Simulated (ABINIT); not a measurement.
**Run report: PbTe, band-structure run (part 1 of 3)**

PbTe (2 atoms in the cell), computed with Kohn-Sham DFT of a periodic cell, BLYP, JTH PAW PBE v2.0, no spin polarisation (ABINIT 10.8.3).

The structure derives from a Materials Project entry.

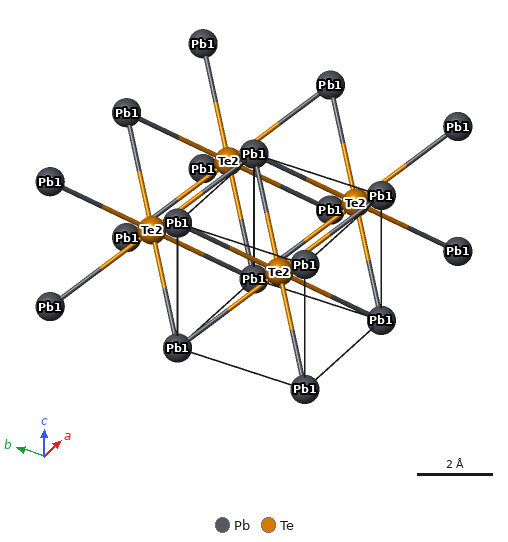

*The structure (ball-and-stick view of the cell of the calculation, repeated 2 × 2 × 1, seen at an oblique angle; atoms are numbered from 1 in the order of the input).*

Near neighbours in the crystal (not all of them lie inside the picture): Pb has 8 Te at 3.47 Å; Te has 8 Pb at 3.47 Å.

The input
```
# Datasets: ground state, then fixed potential
ndtset 2

# Pseudopotentials
pp_dirpath "./"
pseudos "Pb.GGA_PBE-JTH.xml, Te.GGA_PBE-JTH.xml"

# Structure
acell 7.5632263022 7.5632263022 7.5632263022
rprim
     1.0000000000     0.0000000000     0.0000000000
     0.0000000000     1.0000000000     0.0000000000
     0.0000000000     0.0000000000     1.0000000000
ntypat 2
znucl 82 52
natom 2
typat 1 2
xred
     0.0000000000     0.0000000000     0.0000000000
     0.5000000000     0.5000000000     0.5000000000

# Plane-wave basis
ecut 462.593566 eV
pawecutdg 34.0

# Exchange and correlation
ixc -106131

# Bands and occupations
occopt 3
tsmear 0.00183747

# SCF cycle
nstep 100

# Output
iomode 3
prtwf 0
prteig 0
prtebands 0
enunit 1
prtden1 1

# Dataset 1
kptopt1 1
ngkpt1 7 7 7
nshiftk1 1
shiftk1 0.0 0.0 0.0
nband1 14
tolvrs1 1.0e-9

# Dataset 2: bands along G-X-M-G-R-X
iscf2 -2
getden2 1
nband2 18
nbdbuf2 2
tolwfr2 1.0e-12
kptopt2 -5
ndivsm2 5
prteig2 1
prtvol2 -3
kptbounds2
     0.0000000000     0.0000000000     0.0000000000
     0.0000000000     0.5000000000     0.0000000000
     0.5000000000     0.5000000000     0.0000000000
     0.0000000000     0.0000000000     0.0000000000
     0.5000000000     0.5000000000     0.5000000000
     0.0000000000     0.5000000000     0.0000000000
```

Run as:
```bash
abinit run.abi > log 2>&1
```

The program's output
```
.Version 10.8.3 of ABINIT
 DATASET    1 : space group Pm -3 m (#221); Bravais cP (primitive cubic)
================================================================================
 Values of the parameters that define the memory need for DATASET  1.
     intxc =       0    ionmov =       0      iscf =      17    lmnmax =      18
     lnmax =       6     mgfft =      30  mpssoang =       3    mqgrid =    3001
     natom =       2  nloc_mem =       2    nspden =       1   nspinor =       1
    nsppol =       1      nsym =      48    n1xccc =       1    ntypat =       2
    occopt =       3   xclevel =       2
       mpw =        1461          nfft =       27000          nkpt =          20
 PAW method is used; the additional fine FFT grid is defined by:
   mgfftf=        40    nfftf =     64000
================================================================================
================================================================================

 DATASET    2 : space group Pm -3 m (#221); Bravais cP (primitive cubic)
================================================================================
 Values of the parameters that define the memory need for DATASET  2.
     intxc =       0    ionmov =       0      iscf =      -2    lmnmax =      18
     lnmax =       6     mgfft =      30  mpssoang =       3    mqgrid =    3001
     natom =       2  nloc_mem =       2    nspden =       1   nspinor =       1
    nsppol =       1      nsym =      48    n1xccc =       1    ntypat =       2
    occopt =       3   xclevel =       2
       mpw =        1463          nfft =       27000          nkpt =          34
 PAW method is used; the additional fine FFT grid is defined by:
   mgfftf=        40    nfftf =     64000
================================================================================
================================================================================

--------------------------------------------------------------------------------
------------- Echo of variables that govern the present computation ------------
--------------------------------------------------------------------------------
 -outvars: echo values of preprocessed input variables --------
            acell      7.5632263022E+00  7.5632263022E+00  7.5632263022E+00 Bohr
              amu      2.07200000E+02  1.27600000E+02
             ecut      1.70000000E+01 Hartree
           enunit           1
           getden1          0
           getden2          1
             iscf1         17
             iscf2         -2
              ixc     -106131
           jdtset        1    2
           kptopt1          1
           kptopt2         -5
         kptrlatt        7    0    0      0    7    0      0    0    7
          kptrlen1     5.29425841E+01
          kptrlen2     3.00000000E+01
            natom           2
            nband1         14
            nband2         18
           nbdbuf1          0
           nbdbuf2          2
           ndtset           2
           ndivsm1          0
           ndivsm2          5
            ngfft          30      30      30
          ngfftdg          40      40      40
             nkpt1         20
             nkpt2         34
            nstep         100
             nsym          48
           ntypat           2
           occopt           3
        pawecutdg      3.40000000E+01 Hartree
         pawxcdev           0
        prtebands           0
           prteig1          0
           prteig2          1
           prtvol1          0
           prtvol2         -3
            prtwf           0
           shiftk1     0.00000000E+00  0.00000000E+00  0.00000000E+00
           shiftk2     5.00000000E-01  5.00000000E-01  5.00000000E-01
          spgroup         221
           tolvrs1     1.00000000E-09
           tolvrs2     0.00000000E+00
           tolwfr1     0.00000000E+00
           tolwfr2     1.00000000E-12
           tsmear      1.83747000E-03 Hartree
            typat      1  2
           useylm           1
           xangst      0.0000000000E+00  0.0000000000E+00  0.0000000000E+00
                       2.0011434987E+00  2.0011434987E+00  2.0011434987E+00
            xcart      0.0000000000E+00  0.0000000000E+00  0.0000000000E+00
                       3.7816131511E+00  3.7816131511E+00  3.7816131511E+00
             xred      0.0000000000E+00  0.0000000000E+00  0.0000000000E+00
                       5.0000000000E-01  5.0000000000E-01  5.0000000000E-01
            znucl       82.00000   52.00000

================================================================================

 chkinp: Checking input parameters for consistency, jdtset=   1.

 chkinp: Checking input parameters for consistency, jdtset=   2.

================================================================================
== DATASET  1 ==================================================================

--- !DatasetInfo
iteration_state: {dtset: 1, }
dimensions: {natom: 2, nkpt: 20, mband: 14, nsppol: 1, nspinor: 1, nspden: 1, mpw: 1461, }
cutoff_energies: {ecut:  17.0, pawecutdg:  34.0, }
electrons: {nelect:   2.00000000E+01, charge:   0.00000000E+00, occopt:   3.00000000E+00, tsmear:   1.83747000E-03, }
meta: {optdriver: 0, ionmov: 0, optcell: 0, iscf: 17, paral_kgb: 0, }
...

 Real(R)+Recip(G) space primitive vectors, cartesian coordinates (Bohr,Bohr^-1):
 R(1)=  7.5632263  0.0000000  0.0000000  G(1)=  0.1322187  0.0000000  0.0000000
 R(2)=  0.0000000  7.5632263  0.0000000  G(2)=  0.0000000  0.1322187  0.0000000
 R(3)=  0.0000000  0.0000000  7.5632263  G(3)=  0.0000000  0.0000000  0.1322187
 Unit cell volume ucvol=  4.3263464E+02 bohr^3
 Angles (23,13,12)=  9.00000000E+01  9.00000000E+01  9.00000000E+01 degrees

 Coarse grid specifications (used for wave-functions):

 getcut: wavevector=  0.0000  0.0000  0.0000  ngfft=  30  30  30
         ecut(hartree)=     17.000   => boxcut(ratio)=   2.13710

 Fine grid specifications (used for densities):

 getcut: wavevector=  0.0000  0.0000  0.0000  ngfft=  40  40  40
         ecut(hartree)=     34.000   => boxcut(ratio)=   2.01488

--- Pseudopotential description ------------------------------------------------
- pspini: atom type   1  psp file is ./Pb.GGA_PBE-JTH.xml
 Pseudopotential format is: paw10
 basis_size (lnmax)=  6 (lmn_size= 18), orbitals=   0   0   1   1   2   2
 Spheres core radius: rc_sph= 2.40264019
 Shapefunction is BESSEL type: shapef(r,l)=aa(1,l)*jl(q(1,l)*r)+aa(2,l)*jl(q(2,l)*r)
 Radius for shape functions =  2.00872932
 Compensation charge density is not taken into account in XC energy/potential

- pspini: atom type   2  psp file is ./Te.GGA_PBE-JTH.xml
 Pseudopotential format is: paw10
 basis_size (lnmax)=  4 (lmn_size=  8), orbitals=   0   0   1   1
 Spheres core radius: rc_sph= 2.31107438
 Shapefunction is SIN type: shapef(r)=[sin(pi*r/rshp)/(pi*r/rshp)]**2
 Radius for shape functions =  2.10488624
 Compensation charge density is not taken into account in XC energy/potential

   2.67418901E+03                                ecore*ucvol(ha*bohr**3)
--------------------------------------------------------------------------------

================================================================================

--- !BeginCycle
iteration_state: {dtset: 1, }
solver: {iscf: 17, nstep: 100, nline: 4, wfoptalg: 10, }
tolerances: {tolvrs: 1.00E-09, }
...

     iter   Etot(hartree)      deltaE(h)  residm     nres2
 ETOT  1  -68.843905233772    -6.884E+01 1.863E+00 8.126E-01
 ETOT  2  -69.416942452966    -5.730E-01 2.930E-01 7.556E-01
 ETOT  3  -69.410295463369     6.647E-03 1.001E-01 1.767E-01
 ETOT  4  -69.409167476823     1.128E-03 9.581E-03 2.597E-02
 ETOT  5  -69.409225272368    -5.780E-05 9.498E-03 4.656E-03
 ETOT  6  -69.409198399964     2.687E-05 2.417E-03 6.527E-04
 ETOT  7  -69.409195670200     2.730E-06 5.024E-03 4.886E-05
 ETOT  8  -69.409196403381    -7.332E-07 4.949E-04 6.558E-06
 ETOT  9  -69.409196363786     3.959E-08 6.275E-04 1.209E-06
 ETOT 10  -69.409196364873    -1.087E-09 1.829E-04 8.327E-08
 ETOT 11  -69.409196365998    -1.125E-09 1.241E-04 9.764E-09
 ETOT 12  -69.409196366065    -6.736E-11 3.843E-05 8.162E-10

 At SCF step   12       nres2   =  8.16E-10 < tolvrs=  1.00E-09 =>converged.

 Cartesian components of stress tensor (hartree/bohr^3)
  sigma(1 1)= -9.57491235E-05  sigma(3 2)=  0.00000000E+00
  sigma(2 2)= -9.57491235E-05  sigma(3 1)=  0.00000000E+00
  sigma(3 3)= -9.57491235E-05  sigma(2 1)=  0.00000000E+00

--- !ResultsGS
iteration_state: {dtset: 1, }
comment   : Summary of ground state results
lattice_vectors:
- [  7.5632263,   0.0000000,   0.0000000, ]
- [  0.0000000,   7.5632263,   0.0000000, ]
- [  0.0000000,   0.0000000,   7.5632263, ]
lattice_lengths: [   7.56323,    7.56323,    7.56323, ]
lattice_angles: [ 90.000,  90.000,  90.000, ] # degrees, (23, 13, 12)
lattice_volume:   4.3263464E+02
convergence: {deltae: -6.736E-11, res2:  8.162E-10, residm:  3.843E-05, diffor: null, }
etotal    :  -6.94091964E+01
entropy   :   0.00000000E+00
fermie    :  -1.17898674E-03
cartesian_stress_tensor: # hartree/bohr^3
- [ -9.57491235E-05,   0.00000000E+00,   0.00000000E+00, ]
- [  0.00000000E+00,  -9.57491235E-05,   0.00000000E+00, ]
- [  0.00000000E+00,   0.00000000E+00,  -9.57491235E-05, ]
pressure_GPa:   2.8170E+00
xred      :
- [  0.0000E+00,   0.0000E+00,   0.0000E+00, Pb]
- [  5.0000E-01,   5.0000E-01,   5.0000E-01, Te]
cartesian_forces: # hartree/bohr
- [ -0.00000000E+00,  -0.00000000E+00,  -0.00000000E+00, ]
- [ -0.00000000E+00,  -0.00000000E+00,  -0.00000000E+00, ]
force_length_stats: {min:   0.00000000E+00, max:   0.00000000E+00, mean:   0.00000000E+00, }
...

 Integrated electronic density in atomic spheres:
 ------------------------------------------------
 Atom  Sphere_radius  Integrated_density
    1        2.40264         11.32628526
    2        2.31107          3.15723344

================================================================================

 ----iterations are completed or convergence reached----

 Mean square residual over all n,k,spin=   14.668E-08; max=  38.432E-06
 reduced coordinates (array xred) for    2 atoms
       0.000000000000      0.000000000000      0.000000000000
       0.500000000000      0.500000000000      0.500000000000
 rms dE/dt=  0.0000E+00; max dE/dt=  0.0000E+00; dE/dt below (all hartree)
    1       0.000000000000      0.000000000000      0.000000000000
    2       0.000000000000      0.000000000000      0.000000000000

 cartesian coordinates (angstrom) at end:
    1      0.00000000000000     0.00000000000000     0.00000000000000
    2      2.00114349865560     2.00114349865560     2.00114349865560

 cartesian forces (hartree/bohr) at end:
    1     -0.00000000000000    -0.00000000000000    -0.00000000000000
    2     -0.00000000000000    -0.00000000000000    -0.00000000000000
 frms,max,avg= 0.0000000E+00 0.0000000E+00   0.000E+00  0.000E+00  0.000E+00 h/b

 cartesian forces (eV/Angstrom) at end:
    1     -0.00000000000000    -0.00000000000000    -0.00000000000000
    2     -0.00000000000000    -0.00000000000000    -0.00000000000000
 frms,max,avg= 0.0000000E+00 0.0000000E+00   0.000E+00  0.000E+00  0.000E+00 e/A
 length scales=  7.563226302200  7.563226302200  7.563226302200 bohr
              =  4.002286997311  4.002286997311  4.002286997311 angstroms
 Fermi (or HOMO) energy (eV) =  -0.03208   Average Vxc (eV)=  -8.74243
 Eigenvalues (   eV  ) for nkpt=  20  k points:
 kpt#   1, nband= 14, wtk=  0.00292, kpt=  0.0000  0.0000  0.0000 (reduced coord)
 -17.26531  -17.26531  -17.18504  -17.18504  -17.18504  -12.21675   -7.03399   -1.59121
  -1.59121   -1.59121    4.35583    4.35583    5.03255    5.03255
 prteigrs : prtvol=0 or 1, do not print more k-points.

--- !EnergyTerms
iteration_state     : {dtset: 1, }
comment             : Components of total free energy in Hartree
kinetic             :  7.53437578056173E+00
hartree             :  2.11969332718655E+01
xc                  : -6.42754944681152E+00
Ewald energy        : -5.24232798622962E+01
psp_core            :  6.18117178606299E+00
local_psp           : -6.63786265324478E+01
PAW spherical_terms :  2.09082022529674E+01
internal            : -6.94087727500980E+01
'-kT*entropy'       : -4.28392654793866E-04
total_energy        : -6.94092011427528E+01
total_energy_eV     : -1.88872058132043E+03
...

--- !EnergyTermsDC
iteration_state     : {dtset: 1, }
comment             : '"Double-counting" decomposition of free energy'
band_energy         : -8.17223683740590E+00
Ewald energy        : -5.24232798622962E+01
psp_core            :  6.18117178606299E+00
xc_dc               : -2.20835819898061E+01
PAW spherical_terms :  7.08915893003475E+00
internal            : -6.94087679734104E+01
'-kT*entropy'       : -4.28392654793866E-04
total_energy_dc     : -6.94091963660652E+01
total_energy_dc_eV  : -1.88872045134014E+03
...

--- !EnergyTermsWithPAWCore
iteration_state     : {dtset: 1, }
comment             : 'Components of total free energy, including PAW core contributions'
Total energy        : -2.76782861716820E+04
Total energy DC     : -2.76782861669053E+04
Total energy (eV)   : -7.53164535644433E+05
Total energy DC (eV): -7.53164535514453E+05
...

 Cartesian components of stress tensor (hartree/bohr^3)
  sigma(1 1)= -9.57491235E-05  sigma(3 2)=  0.00000000E+00
  sigma(2 2)= -9.57491235E-05  sigma(3 1)=  0.00000000E+00
  sigma(3 3)= -9.57491235E-05  sigma(2 1)=  0.00000000E+00

-Cartesian components of stress tensor (GPa)         [Pressure=  2.8170E+00 GPa]
- sigma(1 1)= -2.81703647E+00  sigma(3 2)=  0.00000000E+00
- sigma(2 2)= -2.81703647E+00  sigma(3 1)=  0.00000000E+00
- sigma(3 3)= -2.81703647E+00  sigma(2 1)=  0.00000000E+00
```

Time and hardware: the BLYP band structure behind this (2 atoms in its input) took 38 s of wall time on one thread of Arm Neoverse V1. The host was shared with other jobs.
